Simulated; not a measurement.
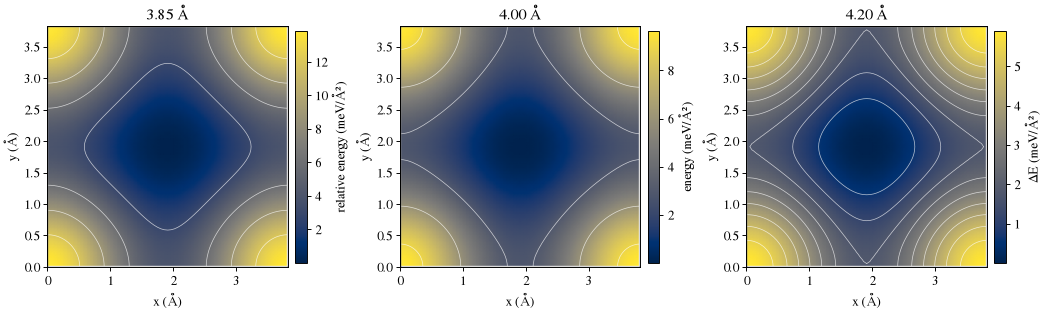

Three maps of one series, each from its own lowest grid point and on its own colour scale; the layer distance changes from map to map. A bilayer of two SnO sheets, the upper one turned by 180 degrees about the normal (8 atoms in the cell). 
- The upper layer of a bilayer is slid over the lower one; relaxed at each slide: nothing; the origin of the map has Sn5 above Sn4.
- Places are given modulo a cell vector. The map is drawn in real space over the plane of the slide.
- Grid: 8 × 8 points.
- Energies are in meV/Å², from the lowest grid point.
- At a held distance the lowest stacking need not be the one that binds best once the distance relaxes.
- These are results of an electronic-structure code, DFT PBE+D3(BJ), scalar-relativistic, plane waves, PAW, not measurements. Settings: cutoff 420 eV, k-mesh 7×7×1, gaussian smearing 0.05 eV, no spin polarisation.

Drawn: a smooth colour map with a few white contour lines, the outline of one cell of the plane. Between grid points the surface is interpolated.

The span runs from the lowest to the highest grid point; passes are read from the interpolated surfaces.

| layer distance | lowest grid point | span (meV/Å²) | easiest pass (meV/Å²) |
| --- | --- | --- | --- |
| 3.85 Å | Sn above Sn of a deeper plane, the O behind them above O | 13.9 | 3.9 |
| 4.00 Å | Sn above Sn of a deeper plane, the O behind them above O | 9.7 | 2.8 |
| 4.20 Å | Sn above Sn of a deeper plane, the O behind them above O | 5.9 | 1.8 |

Question: One more map of the series was computed, for the layer distance 4.25 Å. What do you expect for it?

Answer: A straight line of ln(span) against the layer distance through the 3 maps has the slope −2.4 per Å (a decay length of 0.41 Å) and gives 5.24 meV/Å² at 4.25 Å. The computed span is 5.22 meV/Å², below the fit by 0 %. The lowest grid point is Sn above Sn of a deeper plane, the O behind them above O, as for 3.85 Å, 4.00 Å and 4.20 Å. The easiest pass out of the lowest well is about 1.6 meV/Å².

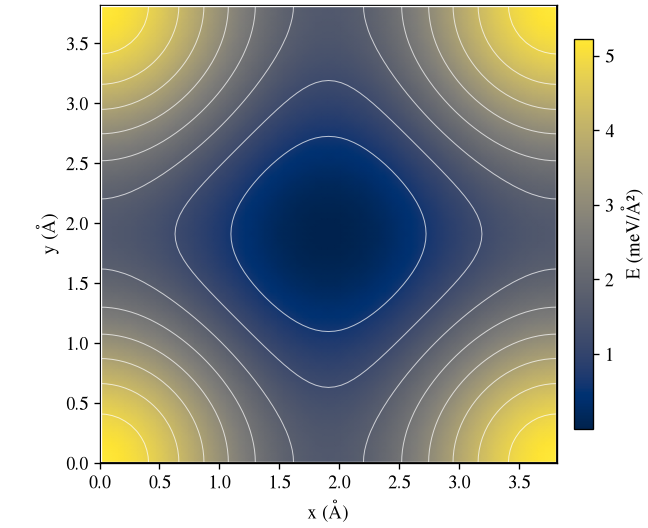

The map for 4.25 Å.

PAW datasets: the set soft_1.

Run times: 4 timed runs behind this (inputs of 8 atoms) needed 7.5 to 15 min of wall time each, on 1 to 2 threads of various Arm Neoverse and Intel Xeon processors. Launch command of the longest: `dft run input.yaml --threads 1 --pin off --max-ram 3072MiB --backend cpu --events-out ev --progress --plain --runs-dir out`. The hosts were shared with other jobs. The program was a development build.
